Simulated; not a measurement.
CH$_{3}$BOSi: geometry relaxation

- system: CH$_{3}$BOSi
- method: RKS PBE0-D4/def2-TZVP

Figures and captions count atoms from 1; the log counts them from 0 in places.

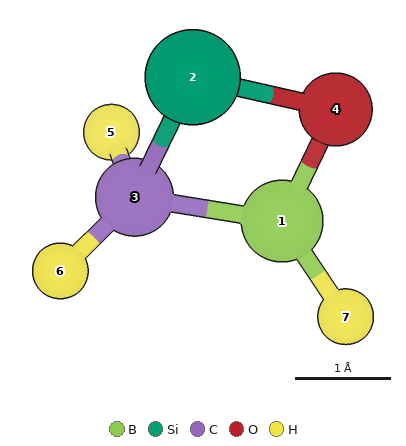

The starting structure (ball-and-stick view, seen at a tilt; atoms are numbered from 1 in the order of the input). Bond lengths as drawn: B–C 1.57 Å, B–H 1.22 Å, B–O 1.40 Å, C–H 1.10 to 1.11 Å, C–Si 1.95 Å and O–Si 1.76 Å.

Results in brief

| quantity | value |
| --- | --- |
| outcome | converged |
| total energy | −11681.3812 eV |
| mean-field energy | −11681.2612 eV |
| dispersion energy | −0.1200 eV |
| SCF solution under orbital rotations | stable |
| largest force (length of the vector) at the end | 0.004 eV/Å |
| dipole moment | 1.53 D |
| hardware | 2 threads of Arm Neoverse V1, 23 GiB of memory available, shared host |
| wall time | 25 s (CPU time 47 s) |
| peak memory | 0.27 GiB |

Input
```yaml
crystal:
  periodic: [false, false, false]
  atoms:
    - {symbol: B, position_ang: [0.460754, -0.486515, 0.548624]}
    - {symbol: Si, position_ang: [0.171037, -0.393412, -1.668929]}
    - {symbol: C, position_ang: [-0.450951, 0.609639, -0.117798]}
    - {symbol: O, position_ang: [0.511845, -1.535540, -0.375644]}
    - {symbol: H, position_ang: [-1.510290, 0.271290, -0.047095]}
    - {symbol: H, position_ang: [-0.389129, 1.698122, 0.061109]}
    - {symbol: H, position_ang: [1.193590, -0.464069, 1.522755]}
basis:
  gaussian: {orbitals: def2-TZVP}
hamiltonian: {xc: pbe0, dispersion: d4}
relax: {f_tol: 0.005, max_steps: 200}
```

Launch command:
```bash
dft run in.yaml --threads 2 --pin off --events-out ev --progress --plain --max-ram 4352MiB
```

What the program printed
```
Functional definition: PBE0
  name "PBE0"
  cite "Adamo & Barone, J. Chem. Phys. 110, 6158 (1999) doi:10.1063/1.478522"
  cite "Perdew, Burke & Ernzerhof, Phys. Rev. Lett. 77, 3865 (1996) doi:10.1103/PhysRevLett.77.3865"
  parent pbe
  parameter a = 0.25
  parameter kappa = 0.804
  parameter beta = 0.06672455060314922
  exchange = (1 - a)*pbe_x(kappa = kappa, mu = beta*pi^2/3) + a*exact_x
  correlation = pbe_c(beta = beta)
900 factors; their error is unknown
mean field evaluation 1: about -11671.4303 eV, gradient 6.8e1 eV
mean field evaluation 2: about -11642.3864 eV, gradient 1.3e2 eV
mean field evaluation 4: about -11680.8493 eV, gradient 1.2e1 eV
mean field evaluation 8: about -11681.2028 eV, gradient 3.1e-1 eV
mean field evaluation 16: about -11681.2030 eV, gradient 1.8e-5 eV
mean field -11681.20296995 eV, -429.2762913418 hartree, gradient 1.8e-5 eV, S^2 0.000000; 0 other end points of the search recorded, 0 dependent functions left out
the calculation of the forces begins
reference -11681.20299816 eV, -429.2762923786 hartree; 18, 18 occupied and 130, 130 virtual orbitals, 900 factors
relax step   1: F+E_penalty+E_count = -11681.32284903 eV  Δ(F+E_penalty+E_count) = +0.000e0 eV  max|allowed force component| = 1.135e0 eV/Å  Δτ_max = 0.0000 Å  (29 SCF iters, accepted)
these checks for a lower state are left out or cut short: starts, cluster_reference, orbital_swaps, neighbouring_geometries, increment
900 factors; their error is unknown
mean field -11681.24449140 eV, -429.2778172270 hartree, gradient 1.3e-5 eV, S^2 0.000000; 0 other end points of the search recorded, 0 dependent functions left out
the calculation of the forces begins
reference -11681.24451950 eV, -429.2778182595 hartree; 18, 18 occupied and 130, 130 virtual orbitals, 900 factors
relax step   2: F+E_penalty+E_count = -11681.36447631 eV  Δ(F+E_penalty+E_count) = -4.163e-2 eV  max|allowed force component| = 7.038e-1 eV/Å  Δτ_max = 0.0293 Å  (32 SCF iters, accepted)
these checks for a lower state are left out or cut short: starts, cluster_reference, orbital_swaps, neighbouring_geometries, increment
900 factors; their error is unknown
mean field -11681.25589001 eV, -429.2782361182 hartree, gradient 9.7e-6 eV, S^2 0.000000; 0 other end points of the search recorded, 0 dependent functions left out
the calculation of the forces begins
reference -11681.25591801 eV, -429.2782371473 hartree; 18, 18 occupied and 130, 130 virtual orbitals, 900 factors
relax step   3: F+E_penalty+E_count = -11681.37593578 eV  Δ(F+E_penalty+E_count) = -1.146e-2 eV  max|allowed force component| = 3.045e-1 eV/Å  Δτ_max = 0.0260 Å  (33 SCF iters, accepted)
these checks for a lower state are left out or cut short: starts, cluster_reference, orbital_swaps, neighbouring_geometries, increment
900 factors; their error is unknown
mean field evaluation 32: about -11681.2160 eV, gradient 1.8e0 eV
mean field -11681.26084686 eV, -429.2784182792 hartree, gradient 1.1e-5 eV, S^2 0.000000; 0 other end points of the search recorded, 0 dependent functions left out
the calculation of the forces begins
reference -11681.26087486 eV, -429.2784193079 hartree; 18, 18 occupied and 130, 130 virtual orbitals, 900 factors
relax step   4: F+E_penalty+E_count = -11681.38088210 eV  Δ(F+E_penalty+E_count) = -4.946e-3 eV  max|allowed force component| = 5.399e-2 eV/Å  Δτ_max = 0.0211 Å  (33 SCF iters, accepted)
these checks for a lower state are left out or cut short: starts, cluster_reference, orbital_swaps, neighbouring_geometries, increment
900 factors; their error is unknown
mean field -11681.26110395 eV, -429.2784277270 hartree, gradient 1.1e-5 eV, S^2 0.000000; 0 other end points of the search recorded, 0 dependent functions left out
the calculation of the forces begins
reference -11681.26113196 eV, -429.2784287562 hartree; 18, 18 occupied and 130, 130 virtual orbitals, 900 factors
relax step   5: F+E_penalty+E_count = -11681.38113260 eV  Δ(F+E_penalty+E_count) = -2.505e-4 eV  max|allowed force component| = 2.161e-2 eV/Å  Δτ_max = 0.0038 Å  (34 SCF iters, accepted)
these checks for a lower state are left out or cut short: starts, cluster_reference, orbital_swaps, neighbouring_geometries, increment
900 factors; their error is unknown
mean field -11681.26113645 eV, -429.2784289213 hartree, gradient 1.1e-5 eV, S^2 0.000000; 0 other end points of the search recorded, 0 dependent functions left out
the calculation of the forces begins
reference -11681.26116445 eV, -429.2784299505 hartree; 18, 18 occupied and 130, 130 virtual orbitals, 900 factors
relax step   6: F+E_penalty+E_count = -11681.38116502 eV  Δ(F+E_penalty+E_count) = -3.242e-5 eV  max|allowed force component| = 1.372e-2 eV/Å  Δτ_max = 0.0009 Å  (35 SCF iters, accepted)
these checks for a lower state are left out or cut short: starts, cluster_reference, orbital_swaps, neighbouring_geometries, increment
900 factors; their error is unknown
mean field -11681.26113093 eV, -429.2784287185 hartree, gradient 1.1e-5 eV, S^2 0.000000; 0 other end points of the search recorded, 0 dependent functions left out
the calculation of the forces begins
reference -11681.26115893 eV, -429.2784297476 hartree; 18, 18 occupied and 130, 130 virtual orbitals, 900 factors
relax step   7: F+E_penalty+E_count = -11681.38116240 eV  Δ(F+E_penalty+E_count) = +2.615e-6 eV  max|allowed force component| = 2.980e-2 eV/Å  Δτ_max = 0.0023 Å  (35 SCF iters, rejected (line search))
these checks for a lower state are left out or cut short: starts, cluster_reference, orbital_swaps, neighbouring_geometries, increment
900 factors; their error is unknown
mean field evaluation 64: about -11681.2612 eV, gradient 4.0e-3 eV
mean field -11681.26115650 eV, -429.2784296583 hartree, gradient 1.1e-5 eV, S^2 0.000000; 0 other end points of the search recorded, 0 dependent functions left out
the calculation of the forces begins
reference -11681.26118451 eV, -429.2784306876 hartree; 18, 18 occupied and 130, 130 virtual orbitals, 900 factors
relax step   8: F+E_penalty+E_count = -11681.38118576 eV  Δ(F+E_penalty+E_count) = -2.075e-5 eV  max|allowed force component| = 3.116e-3 eV/Å  Δτ_max = 0.0011 Å  (35 SCF iters, accepted)
```

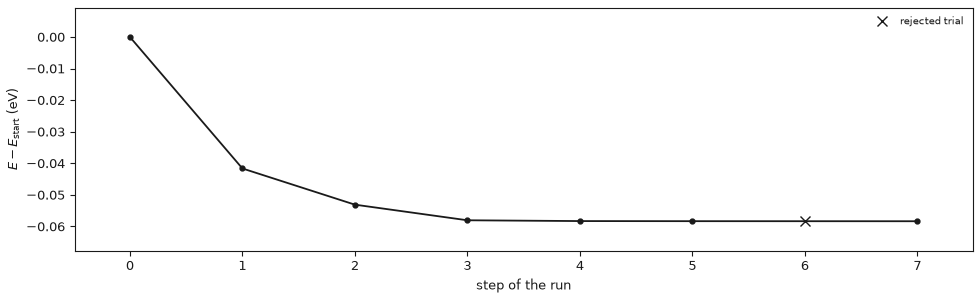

Progress of the relaxation, step by step (the first geometry is step 0 here and step 1 in the log).

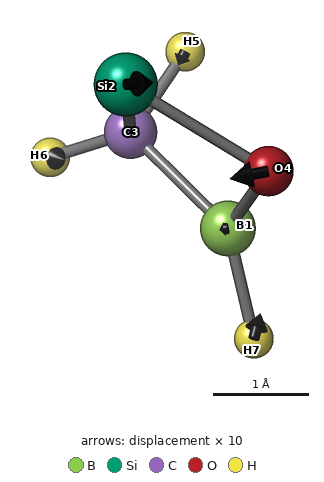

The starting structure with the displacements as black arrows, magnified 10 times (ball-and-stick view, seen at a tilt). The two geometries are laid on each other by the best rigid fit. The largest move after the best rigid fit is that of O4, 0.042 Å. By element the largest moves are O 0.042 Å, Si 0.037 Å, H 0.029 Å, B 0.009 Å, C 0.008 Å. Distances before and after: Si2–O4 1.759 → 1.704 Å, Si2–C3 1.949 → 1.923 Å, B1–H7 1.219 → 1.198 Å, C3–H6 1.105 → 1.086 Å. Over 7 geometry steps the energy falls by 0.058 eV. Largest force component: 1.1 eV/Å at the start, 0.0031 eV/Å at the end. The line search rejected the trial step at point 6 (counted from 0) and went back. (Atoms are counted from 1 in the order of the input.)

```
900 factors; their error is unknown
mean field -11681.26115650 eV, -429.2784296583 hartree, gradient 1.1e-5 eV, S^2 0.000000; 1 other end points of the search recorded, 0 dependent functions left out
the calculation of the forces begins
reference -11681.26118451 eV, -429.2784306876 hartree; 18, 18 occupied and 130, 130 virtual orbitals, 900 factors
Total energy: -11681.38121377 eV, -429.2828416815 hartree
Atom 0 at     0.463178    -0.477850     0.546385 Å, force    -0.000677     0.001588     0.003116 eV/Å
Atom 1 at     0.150526    -0.406458    -1.641221 Å, force    -0.000434    -0.002213    -0.001909 eV/Å
Atom 2 at    -0.448334     0.602180    -0.117425 Å, force    -0.000474    -0.000118     0.000161 eV/Å
Atom 3 at     0.529486    -1.500811    -0.391877 Å, force     0.000518     0.001720     0.000047 eV/Å
Atom 4 at    -1.495634     0.277786    -0.043915 Å, force     0.000085     0.001029    -0.001795 eV/Å
Atom 5 at    -0.377275     1.672633     0.054337 Å, force     0.000080    -0.001091     0.001733 eV/Å
Atom 6 at     1.164910    -0.467965     1.516738 Å, force     0.000903    -0.000916    -0.001352 eV/Å
Dipole moment:    -0.191753     0.252124    -0.027417 e Å
```

Trajectory as extended XYZ (Å, eV, eV/Å), 8 frames, from step=1 to step=8
```
7
Properties=species:S:1:pos:R:3:forces:R:3 step=1 energy=-11681.32285
B     0.4608   -0.4865    0.5486    0.1739  -0.1585  -0.0490
Si    0.1710   -0.3934   -1.6689    0.0184  -0.4936   1.1091
C    -0.4510    0.6096   -0.1178   -0.1259  -0.0071  -0.0726
O     0.5118   -1.5355   -0.3756   -0.2114   1.1351  -0.4711
H    -1.5103    0.2713   -0.0471    0.4575   0.1423  -0.0580
H    -0.3891    1.6981    0.0611    0.0034  -0.6057  -0.0995
H     1.1936   -0.4641    1.5228   -0.3158  -0.0126  -0.3588
7
Properties=species:S:1:pos:R:3:forces:R:3 step=2 energy=-11681.36448
B     0.4578   -0.4851    0.5506    0.1778  -0.0266  -0.1112
Si    0.1494   -0.3963   -1.6575    0.1191  -0.3613   0.7038
C    -0.4483    0.6041   -0.1158   -0.0687  -0.0816  -0.0955
O     0.5319   -1.5153   -0.3822   -0.2213   0.5907  -0.3963
H    -1.4994    0.2760   -0.0467    0.1188   0.0638  -0.0077
H    -0.3771    1.6794    0.0557   -0.0091  -0.1677  -0.0138
H     1.1726   -0.4634    1.5190   -0.1167  -0.0172  -0.0795
7
Properties=species:S:1:pos:R:3:forces:R:3 step=3 energy=-11681.37594
B     0.4769   -0.4704    0.5407   -0.3045  -0.0818   0.1083
Si    0.1540   -0.3993   -1.6404   -0.0308  -0.0675  -0.0129
C    -0.4474    0.6010   -0.1168    0.1389   0.0601  -0.0474
O     0.5128   -1.4998   -0.3867    0.1514  -0.0549  -0.1175
H    -1.4898    0.2708   -0.0429   -0.0621  -0.0463   0.0294
H    -0.3810    1.6680    0.0502   -0.0031   0.1605   0.0210
H     1.1614   -0.4709    1.5189    0.1102   0.0298   0.0190
7
Properties=species:S:1:pos:R:3:forces:R:3 step=4 energy=-11681.38088
B     0.4613   -0.4804    0.5466    0.0448   0.0532   0.0157
Si    0.1482   -0.4046   -1.6394    0.0160  -0.0066  -0.0540
C    -0.4479    0.6019   -0.1173   -0.0108  -0.0210   0.0034
O     0.5329   -1.4999   -0.3933   -0.0205  -0.0308   0.0060
H    -1.4943    0.2775   -0.0416   -0.0300   0.0047  -0.0017
H    -0.3757    1.6722    0.0509   -0.0006   0.0155   0.0186
H     1.1624   -0.4673    1.5170    0.0010  -0.0150   0.0120
7
Properties=species:S:1:pos:R:3:forces:R:3 step=5 energy=-11681.38113
B     0.4633   -0.4788    0.5461    0.0000   0.0216   0.0173
Si    0.1502   -0.4048   -1.6409    0.0055  -0.0189  -0.0043
C    -0.4482    0.6022   -0.1175    0.0005  -0.0067  -0.0004
O     0.5295   -1.5010   -0.3920   -0.0031   0.0057  -0.0156
H    -1.4950    0.2769   -0.0425   -0.0033   0.0043  -0.0016
H    -0.3770    1.6728    0.0524   -0.0011   0.0004   0.0082
H     1.1640   -0.4678    1.5173    0.0015  -0.0063  -0.0036
7
Properties=species:S:1:pos:R:3:forces:R:3 step=6 energy=-11681.38117
B     0.4635   -0.4783    0.5461   -0.0054   0.0137   0.0109
Si    0.1505   -0.4056   -1.6412    0.0015  -0.0107  -0.0018
C    -0.4482    0.6022   -0.1176    0.0011  -0.0034   0.0015
O     0.5293   -1.5009   -0.3919    0.0011   0.0028  -0.0092
H    -1.4953    0.2772   -0.0430    0.0009   0.0033  -0.0020
H    -0.3772    1.6728    0.0533   -0.0009  -0.0018   0.0042
H     1.1643   -0.4679    1.5172    0.0016  -0.0039  -0.0036
7
Properties=species:S:1:pos:R:3:forces:R:3 step=7 energy=-11681.38116 accepted=F
B     0.4625   -0.4772    0.5461    0.0196  -0.0202   0.0220
Si    0.1508   -0.4070   -1.6411    0.0003  -0.0039   0.0020
C    -0.4481    0.6018   -0.1168   -0.0184   0.0298  -0.0122
O     0.5292   -1.5010   -0.3913   -0.0030   0.0015  -0.0101
H    -1.4957    0.2780   -0.0451    0.0000  -0.0008  -0.0019
H    -0.3772    1.6724    0.0556    0.0007  -0.0087  -0.0008
H     1.1653   -0.4675    1.5157    0.0008   0.0023   0.0010
7
Properties=species:S:1:pos:R:3:forces:R:3 step=8 energy=-11681.38119
B     0.4632   -0.4778    0.5464   -0.0007   0.0016   0.0031
Si    0.1505   -0.4065   -1.6412   -0.0004  -0.0022  -0.0019
C    -0.4483    0.6022   -0.1174   -0.0005  -0.0001   0.0002
O     0.5295   -1.5008   -0.3919    0.0005   0.0017   0.0000
H    -1.4956    0.2778   -0.0439    0.0001   0.0010  -0.0018
H    -0.3773    1.6726    0.0543    0.0001  -0.0011   0.0017
H     1.1649   -0.4680    1.5167    0.0009  -0.0009  -0.0014
```

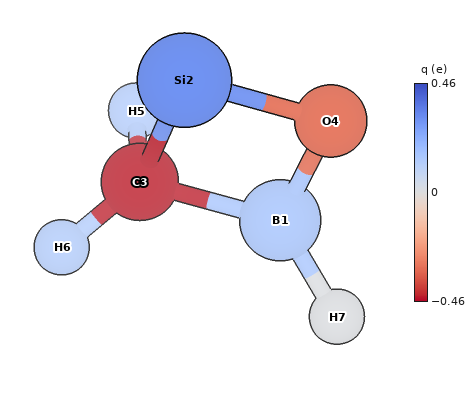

Mulliken charges, as the colour of each atom (ball-and-stick view, seen at a tilt; atoms are numbered from 1 in the order of the input). By element: B +0.16, Si +0.30, C −0.44, O −0.32 and H +0.01 to +0.15 e.
